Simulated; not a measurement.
## Ta_Ga (+1) in a 72-atom cell of GaN (P6_3mc)

Wanted: the geometry of Ta_Ga at charge +1 in GaN (P6_3mc), and the states that it brings. We take a cell of 72 host atoms with 1 Ga taken out and 1 Ta put in.

Program: an electronic-structure code. Level of theory: plane-wave PAW DFT, r2SCAN; relaxation and single points of a defect supercell at fixed charge in a uniform background. Results are calculated unless marked as measured.

### 1. Starting point

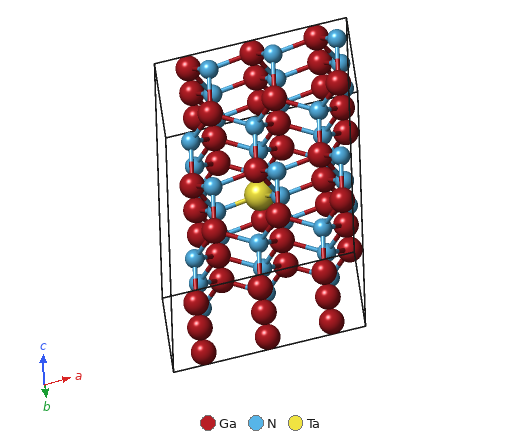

The cell as given, from a free direction (gallium red, nitrogen blue, tantalum yellow). Some periodic images of atoms are drawn too.

The cell holds 72 atoms: 35 Ga, 36 N and 1 Ta. Its edges and angles: a = 9.550 Å, b = 9.550 Å, c = 10.368 Å, α = 90.0°, β = 90.0°, γ = 120.0°. It derives from GaN (space group P6_3mc). Nearest the centre at fractional (0.444, 0.556, 0.500): Ta34 at 0.00 Å, N11 at 1.95 Å, N43 at 1.95 Å, N35 at 1.95 Å, N40 at 1.95 Å, Ga9 at 3.18 Å, Ga13 at 3.18 Å, Ga41 at 3.18 Å. The cell carries charge +1.

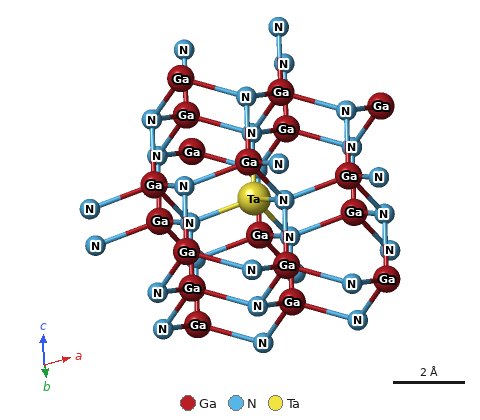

The atoms within 5 Å of the centre.

Coordinates:

```xyz
72
Lattice="9.5498 0.0000 0.0000 -4.7749 8.2704 0.0000 0.0000 0.0000 10.3677" Properties=species:S:1:pos:R:3 pbc="T T T"
Ga    1.5916    0.9189    2.5873
Ga    0.0000    1.8379    5.1792
N     1.5916    0.9189    4.5405
N     0.0000    1.8379    1.9486
Ga    1.5916    0.9189    7.7711
Ga    0.0000    1.8379   10.3630
N     1.5916    0.9189    9.7243
N     0.0000    1.8379    7.1324
Ga    0.0000    3.6757    2.5873
Ga   -1.5916    4.5947    5.1792
N     0.0000    3.6757    4.5405
N    -1.5916    4.5947    1.9486
Ga    0.0000    3.6757    7.7711
Ga   -1.5916    4.5947   10.3630
N     0.0000    3.6757    9.7243
N    -1.5916    4.5947    7.1324
Ga   -1.5916    6.4325    2.5873
Ga   -3.1833    7.3515    5.1792
N    -1.5916    6.4325    4.5405
N    -3.1833    7.3515    1.9486
Ga   -1.5916    6.4325    7.7711
Ga   -3.1833    7.3515   10.3630
N    -1.5916    6.4325    9.7243
N    -3.1833    7.3515    7.1324
Ga    4.7749    0.9189    2.5873
Ga    3.1833    1.8379    5.1792
N     4.7749    0.9189    4.5405
N     3.1833    1.8379    1.9486
Ga    4.7749    0.9189    7.7711
Ga    3.1833    1.8379   10.3630
N     4.7749    0.9189    9.7243
N     3.1833    1.8379    7.1324
Ga    3.1833    3.6757    2.5873
Ta    1.5916    4.5947    5.1792
N     3.1833    3.6757    4.5405
N     1.5916    4.5947    1.9486
Ga    3.1833    3.6757    7.7711
Ga    1.5916    4.5947   10.3630
N     3.1833    3.6757    9.7243
N     1.5916    4.5947    7.1324
Ga    1.5916    6.4325    2.5873
Ga    0.0000    7.3515    5.1792
N     1.5916    6.4325    4.5405
N     0.0000    7.3515    1.9486
Ga    1.5916    6.4325    7.7711
Ga    0.0000    7.3515   10.3630
N     1.5916    6.4325    9.7243
N     0.0000    7.3515    7.1324
Ga    7.9582    0.9189    2.5873
Ga    6.3665    1.8379    5.1792
N     7.9582    0.9189    4.5405
N     6.3665    1.8379    1.9486
Ga    7.9582    0.9189    7.7711
Ga    6.3665    1.8379   10.3630
N     7.9582    0.9189    9.7243
N     6.3665    1.8379    7.1324
Ga    6.3665    3.6757    2.5873
Ga    4.7749    4.5947    5.1792
N     6.3665    3.6757    4.5405
N     4.7749    4.5947    1.9486
Ga    6.3665    3.6757    7.7711
Ga    4.7749    4.5947   10.3630
N     6.3665    3.6757    9.7243
N     4.7749    4.5947    7.1324
Ga    4.7749    6.4325    2.5873
Ga    3.1833    7.3515    5.1792
N     4.7749    6.4325    4.5405
N     3.1833    7.3515    1.9486
Ga    4.7749    6.4325    7.7711
Ga    3.1833    7.3515   10.3630
N     4.7749    6.4325    9.7243
N     3.1833    7.3515    7.1324
```

Known beforehand: the electronic dielectric constant, (5.83, 5.83, 6.02), and the static one, (10.10, 10.10, 11.19), computed on the host (DFPT, PBEsol, on the r2SCAN cell), and a cell off the functional's own equilibrium shifts the ionic part.

The cell's shortest repeat is 9.5 Å.

Spin is on, and the cell's moment is fixed at 1 μB.

### 2. Relaxation, r2SCAN

Random displacements of about 0.05 Å break the site symmetry at the start, so that the relaxation can reach a distorted minimum if there is one. Forces are taken at one point at (¼, ¼, ¼). The cell holds 1 electron fewer than the neutral one, with a uniform background that keeps it neutral on the whole. The electron count is odd, so at least one spin is unpaired; this run locks the moment at 1 μB.

Input file qp1_M1.relax/input.yaml:

```yaml
crystal:
  lattice:
    - [3.18327254, 0.0, 0.0]
    - [-1.59163627, 2.75679489, 0.0]
    - [0.0, 0.0, 5.18383161]
  atoms:
    - { symbol: Ga, position: [0.66666667, 0.33333333, 0.49910624] }
    - { symbol: Ga, position: [0.33333333, 0.66666667, 0.99910624] }
    - { symbol: "N", position: [0.66666667, 0.33333333, 0.87589376] }
    - { symbol: "N", position: [0.33333333, 0.66666667, 0.37589376] }
  supercell: [3, 3, 2]
  defects: [{ substitution: { at: 33, symbol: Ta } }]
total_charge: 1
basis:
  ecutwfc: 500
  xc_grid: 2
hamiltonian:
  xc: r2scan
  pseudopotentials: { kind: paw, paw: { folder: soft_1 } }
kpoints:
  mp_grid: { grid: [1, 1, 1], shift: [0.25, 0.25, 0.25] }
magnetization:
  spin_polarized: true
  initial_magnetization: 1
  spin_locking: { lock_magnetization: hard }
scf:
  occupations: { method: fixed }
  max_iter: 100
output:
  forces: true
  charged_corrections: { epsilon: [5.83, 5.83, 6.02], static_epsilon: [10.1, 10.1, 11.19] }
relax:
  f_tol: 0.02
  max_steps: 80
  random_displacement: { amplitude: 0.05, seed: 4934 }
checkpoint:
  write: "../qp1_M1.relax.run"
  compress: false
  write_wavefunctions: true
  write_every: 100000
```

Started as:

```console
$ dft run input.yaml --threads 4 --pin off --max-ram 15073MiB --backend cpu --events-out ev --progress --plain --runs-dir out
```

Numbers of over 12 decimals in the logs are rounded to 6 here.

The log of the run:

```text
[... repeated set-up lines and file paths are left out, and long positions are rounded to six places ...]
Warning: This run holds its total moment fixed (magnetization.spin_locking.lock_magnetization: hard) and mixes its density by anderson or broyden (scf.mixing.algorithm, typed or taken by auto). [...]
Engine: dft, aarch64-unknown-linux-gnu
Pseudopotentials: kind: paw
Pseudopotential: Ga, paw, valence charge 13, recommended cutoff 500 eV (meta_gga), soft_1/Ga.paw
Pseudopotential: N, paw, valence charge 5, recommended cutoff 500 eV (meta_gga), soft_1/N.paw
Pseudopotential: Ta, paw, valence charge 13, recommended cutoff 500 eV (meta_gga), soft_1/Ta.paw
Functional definition: r2SCAN
  parameter k0 = 0.174
  parameter k1 = 0.065
  parameter a1 = 4.9479
  exchange = r2scan_x(k0 = k0, k1 = k1, a1 = a1)
  correlation = r2scan_c
Crystal: 72 atoms, lattice volume = 818.845 Å³
Basis set: ecut = 500 eV, 20899 PW (Γ), exchange–correlation on 144×144×160 points (8 copies of the dense FFT grid, shifted against one another)
Bands: 396, of which v1, the nominal top of the filled ones, is band 324 counted from 1 (323 counted from 0)
Symmetry: 1 space group operations
k-points: 1
Non-local potential: Ga, projectors of the file, l = 0: 2, l = 1: 2, l = 2: 3, l = 3: 1
Non-local potential: N, projectors of the file, l = 0: 2, l = 1: 2, l = 2: 1
Non-local potential: Ta, projectors of the file, l = 0: 3, l = 1: 2, l = 2: 2, l = 3: 1
PAW form: soft (Blöchl's): semilocal exchange-correlation on the pseudo side does not see the compensation charge
PAW frozen core: Ga, regenerated for the run's functional (the file was generated under x = pbe(κ = 0.804, μ = 0.219515), c = pbe(β = 0.066725))
PAW frozen core: N, regenerated for the run's functional (the file was generated under x = pbe(κ = 0.804, μ = 0.219515), c = pbe(β = 0.066725))
PAW frozen core: Ta, regenerated for the run's functional (the file was generated under x = pbe(κ = 0.804, μ = 0.219515), c = pbe(β = 0.066725))
PAW one-centre angular grid: Ga, 590 points (default); XC on 160 Gauss nodes
PAW one-centre angular grid: N, 302 points (default); XC on 160 Gauss nodes
PAW one-centre angular grid: Ta, 590 points (default); XC on 160 Gauss nodes
Initial density: superposition of atomic densities (chi_scale 0.1, normalization cell, long waves kept (reshape's long-wave potential 0.15 eV rms))
Starting moments: Σ|m| = 1 μB on 72 of 72 sites
Initial wavefunctions: pseudopotential atomic-orbital guess
Functional: x = r2scan, c = r2scan; τ floored in thin density (d = 2e-4 eV/Å³)
SCF iter   1: F=—  HF=-156533.630919 eV  |F-HF|=—  |Δ(HF+E_count)|=         —  Δρ=6.08e-2 (↑5.92e-2 ↓6.08e-2)  dr2=9.21e1  dr2_τ=2.63e0  dr2_m=2.23e-1  M=1.000 μB ∫|m|=1.059 μB  β_m=1.20  ethr=3.10e-3  ⟨swp⟩=4.0  Hψ=2095  notcnv=0  defer=138
preconditioner: auto → Resta (q_TF=auto, 2.623 Å⁻¹)  ε∞=4.4  [insulator: Δε(μ)=0.126 eV  Ē_g=17.721 eV  n_scr=236 (ndim 8)  ℏωp=32.8 eV  f_vac=0.000  ε∞_Penn≈4.4]
spin=Collinear: Resta preconditioning applied to the charge; magnetization (m = ρ↑ − ρ↓) channel mixes plain (no charge-response kernel on spin).
SCF iter   2: F=—  HF=-156518.028906 eV  |F-HF|=—  |Δ(HF+E_count)|=    1.56e1  Δρ=3.82e-2 (↑3.82e-2 ↓3.79e-2)  dr2=3.35e1  dr2_τ=1.41e-1  dr2_m=2.66e-3  M=1.000 μB ∫|m|=1.158 μB  β_m=1.20  ethr=3.10e-3  ⟨swp⟩=2.5  Hψ=1526  notcnv=0  defer=129  κ⁻¹=1.0e0(r=1)
SCF iter   3: F=—  HF=-156514.964071 eV  |F-HF|=—  |Δ(HF+E_count)|=    3.06e0  Δρ=1.74e-2 (↑1.69e-2 ↓1.74e-2)  dr2=5.42e0  dr2_τ=3.25e-2  dr2_m=3.49e-3  M=1.000 μB ∫|m|=1.133 μB  β_m=1.20  ethr=3.10e-3  ⟨swp⟩=2.0  Hψ=1188  notcnv=0  defer=130  κ⁻¹=8.1e-2(r=2)
SCF iter   4: F=—  HF=-156514.820011 eV  |F-HF|=—  |Δ(HF+E_count)|=   1.44e-1  Δρ=9.29e-3 (↑9.29e-3 ↓9.12e-3)  dr2=1.59e0  dr2_τ=1.56e-2  dr2_m=9.63e-4  M=1.000 μB ∫|m|=1.131 μB  β_m=1.20  ethr=8.38e-4  ⟨swp⟩=2.0  Hψ=768  notcnv=0  defer=141  κ⁻¹=1.1e-2(r=3)
SCF iter   5: F=—  HF=-156514.730797 eV  |F-HF|=—  |Δ(HF+E_count)|=   8.92e-2  Δρ=2.40e-3 (↑2.40e-3 ↓2.23e-3)  dr2=1.29e-1  dr2_τ=8.56e-4  dr2_m=1.07e-3  M=1.000 μB ∫|m|=1.137 μB  β_m=1.20  ethr=2.46e-4  ⟨swp⟩=2.5  Hψ=1155  notcnv=0  defer=141  κ⁻¹=6.3e-4(r=4)
SCF iter   6: F=—  HF=-156514.773418 eV  |F-HF|=—  |Δ(HF+E_count)|=   4.26e-2  Δρ=1.78e-3 (↑1.55e-3 ↓1.78e-3)  dr2=4.47e-2  dr2_τ=2.45e-4  dr2_m=4.44e-4  M=1.000 μB ∫|m|=1.137 μB  β_m=1.20  ethr=2.00e-5  ⟨swp⟩=2.5  Hψ=1078  notcnv=0  defer=141  κ⁻¹=4.3e-4(r=5)
SCF iter   7: F=—  HF=-156514.797007 eV  |F-HF|=—  |Δ(HF+E_count)|=   2.36e-2  Δρ=9.01e-4 (↑9.01e-4 ↓8.61e-4)  dr2=1.25e-2  dr2_τ=6.41e-5  dr2_m=3.88e-5  M=1.000 μB ∫|m|=1.134 μB  β_m=1.20  ethr=6.91e-6  ⟨swp⟩=3.0  Hψ=1308  notcnv=0  defer=141  κ⁻¹=6.5e-5(r=6)
SCF iter   8: F=—  HF=-156514.800439 eV  |F-HF|=—  |Δ(HF+E_count)|=   3.43e-3  Δρ=2.70e-4 (↑2.70e-4 ↓2.43e-4)  dr2=1.44e-3  dr2_τ=1.23e-5  dr2_m=2.39e-5  M=1.000 μB ∫|m|=1.132 μB  β_m=1.20  ethr=1.93e-6  ⟨swp⟩=2.0  Hψ=1409  notcnv=0  defer=141  κ⁻¹=1.6e-5(r=7)
SCF iter   9: F=—  HF=-156514.800957 eV  |F-HF|=—  |Δ(HF+E_count)|=   5.18e-4  Δρ=1.53e-4 (↑1.53e-4 ↓1.45e-4)  dr2=4.24e-4  dr2_τ=2.44e-6  dr2_m=2.28e-6  M=1.000 μB ∫|m|=1.133 μB  β_m=1.20  ethr=2.23e-7  ⟨swp⟩=2.0  Hψ=1317  notcnv=0  defer=139  κ⁻¹=3.4e-6(r=8)
SCF iter  10: F=—  HF=-156514.801181 eV  |F-HF|=—  |Δ(HF+E_count)|=   2.24e-4  Δρ=8.41e-5 (↑6.65e-5 ↓8.41e-5)  dr2=1.04e-4  dr2_τ=9.75e-7  dr2_m=2.23e-6  M=1.000 μB ∫|m|=1.134 μB  β_m=1.20  ethr=6.55e-8  ⟨swp⟩=2.0  Hψ=1279  notcnv=0  defer=140  κ⁻¹=2.8e-6(r=8)
SCF iter  11: F=—  HF=-156514.801291 eV  |F-HF|=—  |Δ(HF+E_count)|=   1.09e-4  Δρ=4.13e-5 (↑4.13e-5 ↓3.16e-5)  dr2=1.48e-5  dr2_τ=7.35e-7  dr2_m=3.57e-6  M=1.000 μB ∫|m|=1.133 μB  β_m=1.20  ethr=1.61e-8  ⟨swp⟩=2.5  Hψ=1280  notcnv=0  defer=141  κ⁻¹=6.8e-6(r=8)
SCF iter  12: F=—  HF=-156514.801302 eV  |F-HF|=—  |Δ(HF+E_count)|=   1.17e-5  Δρ=4.21e-5 (↑4.21e-5 ↓2.29e-5)  dr2=1.39e-5  dr2_τ=3.88e-7  dr2_m=1.88e-6  M=1.000 μB ∫|m|=1.133 μB  β_m=1.20  ethr=1.55e-9  ⟨swp⟩=4.0  Hψ=2096  notcnv=0  κ⁻¹=1.5e-6(r=8)
SCF iter  13: F=—  HF=-156514.801302 eV  |F-HF|=—  |Δ(HF+E_count)|=   1.34e-7  Δρ=3.33e-5 (↑3.33e-5 ↓2.18e-5)  dr2=9.85e-6  dr2_τ=1.89e-7  dr2_m=7.63e-7  M=1.000 μB ∫|m|=1.133 μB  β_m=1.20  ethr=1.55e-9  ⟨swp⟩=2.0  Hψ=2402  notcnv=0  κ⁻¹=1.1e-5(r=8)
SCF iter  14: F=-156514.801316 eV  HF=-156514.801307 eV  |F-HF|=8.68e-6  |Δ(HF+E_count)|=   4.60e-6  Δρ=1.86e-5 (↑1.77e-5 ↓1.86e-5)  dr2=3.58e-6  dr2_τ=3.19e-8  dr2_m=1.04e-8  M=1.000 μB ∫|m|=1.133 μB  ethr=1.52e-9  ⟨swp⟩=4.0  Hψ=2419  notcnv=0
SCF 1 converged in 14 iterations: F = -156514.801316 eV  dr2 = 3.58e-6
[...]
SCF iter   5: F=—  HF=-156516.751952 eV  |F-HF|=—  |Δ(HF+E_count)|=   1.40e-9  Δρ=7.21e-6 (↑4.99e-6 ↓7.21e-6)  dr2=8.58e-7  dr2_τ=8.64e-9  dr2_m=1.65e-8  M=1.000 μB ∫|m|=1.133 μB  β_m=1.20  ethr=6.58e-10  ⟨swp⟩=2.0  Hψ=1308  notcnv=0  defer=130  κ⁻¹=1.2e-3(r=4)
SCF iter   6: F=—  HF=-156516.751952 eV  |F-HF|=—  |Δ(HF+E_count)|=   2.59e-7  Δρ=3.55e-6 (↑3.55e-6 ↓2.19e-6)  dr2=8.09e-8  dr2_τ=5.96e-9  dr2_m=2.81e-8  M=1.000 μB ∫|m|=1.133 μB  β_m=1.20  ethr=1.55e-11  ⟨swp⟩=2.0  Hψ=2733  notcnv=0  κ⁻¹=6.3e-4(r=5)
SCF iter   7: F=—  HF=-156516.751952 eV  |F-HF|=—  |Δ(HF+E_count)|=   1.01e-7  Δρ=3.13e-6 (↑3.13e-6 ↓1.43e-6)  dr2=7.41e-8  dr2_τ=2.33e-9  dr2_m=1.06e-8  M=1.000 μB ∫|m|=1.133 μB  β_m=1.20  ethr=1.25e-11  ⟨swp⟩=4.0  Hψ=2096  notcnv=0  κ⁻¹=1.0e-4(r=6)
SCF iter   8: F=—  HF=-156516.751952 eV  |F-HF|=—  |Δ(HF+E_count)|=   1.90e-8  Δρ=1.39e-6 (↑1.39e-6 ↓1.04e-6)  dr2=2.92e-8  dr2_τ=3.61e-10  dr2_m=1.02e-9  M=1.000 μB ∫|m|=1.133 μB  β_m=1.20  ethr=1.15e-11  ⟨swp⟩=4.0  Hψ=2096  notcnv=0  κ⁻¹=5.6e-5(r=7)
SCF iter   9: F=—  HF=-156516.751952 eV  |F-HF|=—  |Δ(HF+E_count)|=   1.51e-9  Δρ=7.32e-7 (↑7.32e-7 ↓5.30e-7)  dr2=8.49e-9  dr2_τ=1.64e-10  dr2_m=8.64e-10  M=1.000 μB ∫|m|=1.133 μB  β_m=1.20  ethr=4.51e-12  ⟨swp⟩=4.0  Hψ=2091  notcnv=0  κ⁻¹=2.2e-5(r=8)
SCF iter  10: F=-156516.751952 eV  HF=-156516.751952 eV  |F-HF|=1.46e-10  |Δ(HF+E_count)|=   4.80e-9  Δρ=3.25e-7 (↑3.25e-7 ↓1.93e-7)  dr2=1.12e-9  dr2_τ=3.70e-11  dr2_m=1.93e-10  M=1.000 μB ∫|m|=1.133 μB  ethr=1.31e-12  ⟨swp⟩=3.0  Hψ=1775  notcnv=0
SCF 8 converged in 10 iterations: F = -156516.751952 eV  dr2 = 1.12e-9
relax step   8: F+E_penalty+E_count = -156516.75195202 eV  Δ(F+E_penalty+E_count) = -8.692e-5 eV  max|allowed force component| = 8.118e-3 eV/Å  Δτ_max = 0.0012 Å  (10 SCF iters, accepted)
NSCF: frozen V_eff on 1 k-points
the band table was solved once a step of the walk had ended and its energy, with any forces and stress, was formed, with the checks that follow a solve (3006 applications of the Hamiltonian). They found nothing against the state; [...]
iter 1 solved again at ethr=1.00e-12 eV; its pass at ethr=3.10e-3 eV (dr2=1.14e-9 eV) is discarded
SCF iter   1: F=—  HF=-156516.751952 eV  |F-HF|=—  |Δ(HF+E_count)|=         —  Δρ=3.26e-7 (↑3.26e-7 ↓1.93e-7)  dr2=1.11e-9  dr2_τ=3.70e-11  dr2_m=1.94e-10  M=1.000 μB ∫|m|=1.133 μB  β_m=1.20  ethr=1.00e-12  ⟨swp⟩=2.0  Hψ=2847  notcnv=0
SCF iter   2: F=-156516.751952 eV  HF=-156516.751952 eV  |F-HF|=1.16e-10  |Δ(HF+E_count)|=  6.40e-10  Δρ=3.52e-7 (↑3.52e-7 ↓1.58e-7)  dr2=1.38e-9  dr2_τ=2.00e-11  dr2_m=1.04e-10  M=1.000 μB ∫|m|=1.133 μB  ethr=1.00e-12  ⟨swp⟩=2.5  Hψ=1416  notcnv=0
SCF 9 converged in 2 iterations: F = -156516.751952 eV  dr2 = 1.38e-9
NSCF: frozen V_eff on 1 k-points
the band table was solved once a step of the walk had ended and its energy, with any forces and stress, was formed, with the checks that follow a solve (2226 applications of the Hamiltonian). They found nothing against the state; [...]
SCF converged after 2 iterations
Stability not checked: this state was not tested for a lower state beside it, because the mixer in use, unlike msr1, does not test its closes by its own steps (another_mixer; see scf.mixing.algorithm and scf.lower_state_search)
Magnetization: 1.0000 μB (324.0000 up, 323.0000 down)
Absolute magnetization: 1.1318 μB (∫|ρ↑−ρ↓|, with the PAW one-centre terms)
Spin contamination: 0.0043 ħ² per cell (⟨S²⟩ above its minimum at these occupations)
Per-site moments (μB) at R_I (Å): [(8.665771877657361e-5, 0.800385), (0.000257386, 0.795440), (0.000275946, 0.800414), [... 69 left out ...]
Free energy (F): -156516.751952 eV
Harris-Foulkes:  -156516.751952 eV  (|F-HF|=1.16e-10)
Internal energy: -156516.751952 eV  (E = F + TS)
E sigma→0 (E₀):  -156516.751952 eV
Fermi energy:    12.499577 (↑ 12.499577, ↓ 9.319718) eV
--- Per-component energies (eV) ---
  E_band       = -621.936812
  E_kinetic    = 8933.716523
  E_local      = -50342.773420  (includes V_loc(G=0)·N_el)
  E_nonlocal   = -1831.365898
  E_hartree    = 31759.598419
  E_xc         = -4412.584698
  E_vxc        = -5233.782880  (∫ρ·V_xc dr)
  E_paw        = -83413.125926  (= ΣΔE_a)
  E_vpaw       = -15951.037339  (= ΣTr[D̂ρ^β])
  E_aug_tail   = 0.000895  (compensation charges beyond the density's cutoff)
  E_vtau       = 284.108515  (kinetic-family band-sum trace: ∫τ·v_τ [+ j·A + Jᵃ·Aᵃ] dr)
  E_ewald      = -57185.539689
  E_core_change = -24.678157  (= ΣΔE_core)
  E_smearing   = -0.000000  (= −TS)
  E_closure    = 0.000000  (closes the sum)
  E_deformation_potential = 18.322559  (in the stress; not in F)
  Σ components = -156516.751952   (vs F -156516.751952, Δ=0.00e0)
--- Forces (eV/Å), atoms counted from 1 ---
  atom   1  Ga    -0.00056457     0.00003493     0.00095696
  atom   2  Ga    -0.00046411     0.00164341     0.00113738
  [... 6 atoms left out ...]
  atom   9  Ga    -0.00065820     0.00006710     0.00114552
  [... 1 atom left out ...]
  atom  11  N     -0.00011855    -0.00414603    -0.00321830
  [... 1 atom left out ...]
  atom  13  Ga     0.00296689     0.00212850    -0.00276760
  [... 19 atoms left out ...]
  atom  33  Ga     0.00089488    -0.00036959     0.00085975
  atom  34  Ta     0.00287156     0.00815013    -0.00505922
  atom  35  N     -0.00506633    -0.00373781    -0.00202100
  [... 4 atoms left out ...]
  atom  40  N      0.00008121     0.00034764     0.00816314
  atom  41  Ga     0.00022783    -0.00109560    -0.00312458
  [... 1 atom left out ...]
  atom  43  N     -0.00053186    -0.00293270     0.00333121
  [... 1 atom left out ...]
  atom  45  Ga     0.00018567    -0.00276162    -0.00071753
  [... 27 atoms left out ...]
  max |Σ_I F_I| component: 4.23e-3 eV/Å
--- Charged-cell corrections in eV (Makov–Payne, q = +1.000 e, ε = [10.100, 10.100, 11.190]) ---
  F (periodic)     = -156516.751952  (uncorrected; the corrections below are reported, never added to it)
  E_corr1          = +0.209877  (monopole, q²α_M/2ε̄L, of the cell on which ε is isotropic)
  F Makov-Payne    = -156516.542075  (F + E_corr1; no measured alignment; for a localised charge, not one spread in a band: unchecked)
  no potential alignment in this run, which stands beside a crystal: run the host's input off dft write-host-input, and read the two finished runs by dft place-levels (neither reads a slab, a wire or a sheet, whose cell leaves a vacuum)
--- Band table (eV) ---
  k-point 0 ↑: bands = ["-58.9479", "-25.1746", "-25.0366", "-25.0230", [... 388 left out ...] "18.6899", "18.7434", "18.8021", "18.8638"]
  k-point 0 ↓: bands = ["-58.6058", "-25.0262", "-24.3469", "-24.3150", [... 388 left out ...] "18.6992", "18.7650", "18.8138", "18.8842"]
--- Relaxed structure (8 steps of the walk, 7 accepted, 0 SCFs on fresh bases) ---
  F+E_penalty+E_count = -156516.75195202 eV   max|allowed force component| = 8.118e-3 eV/Å
  atoms:
    - { symbol: Ga, position: [0.222128, 0.111503, 0.248878] }
    - { symbol: Ga, position: [0.107561, 0.220092, 0.500031] }
    [... 6 atoms left out ...]
    - { symbol: Ga, position: [0.218037, 0.443317, 0.244374] }
    [... 1 atom left out ...]
    - { symbol: N, position: [0.215561, 0.445547, 0.434522] }
    [... 1 atom left out ...]
    - { symbol: Ga, position: [0.221225, 0.443017, 0.751116] }
    [... 19 atoms left out ...]
    - { symbol: Ga, position: [0.558045, 0.442650, 0.244189] }
    - { symbol: Ta, position: [0.447767, 0.552915, 0.489977] }
    - { symbol: N, position: [0.562118, 0.438924, 0.437026] }
    [... 4 atoms left out ...]
    - { symbol: N, position: [0.445624, 0.554450, 0.687482] }
    - { symbol: Ga, position: [0.557488, 0.782810, 0.244132] }
    [... 1 atom left out ...]
    - { symbol: N, position: [0.555397, 0.785094, 0.434094] }
    [... 1 atom left out ...]
    - { symbol: Ga, position: [0.557369, 0.779016, 0.751013] }
    [... 27 atoms left out ...]
```

Elapsed: 12 min, on 4 threads of Arm Neoverse V1, shared host; peak memory 5 GiB.

[end of part 1 of 2]

[Logs are printed without paths, hosts, clocks, repeated set-up lines and the standing remarks that a program may print on its own settings, such as how far it seeks lower states.]

[Hosts, paths, dates, database ids (printed as entryN), source tags and the programs' standing remarks are cut or masked in the printed files.]

[A defect's name tells the site on which it was built; relaxed atoms can leave that site.]

[For some hosts the program warned that the k-mesh of the response run may be too coarse for force constants and the static dielectric constant; such warnings are not shown here.]
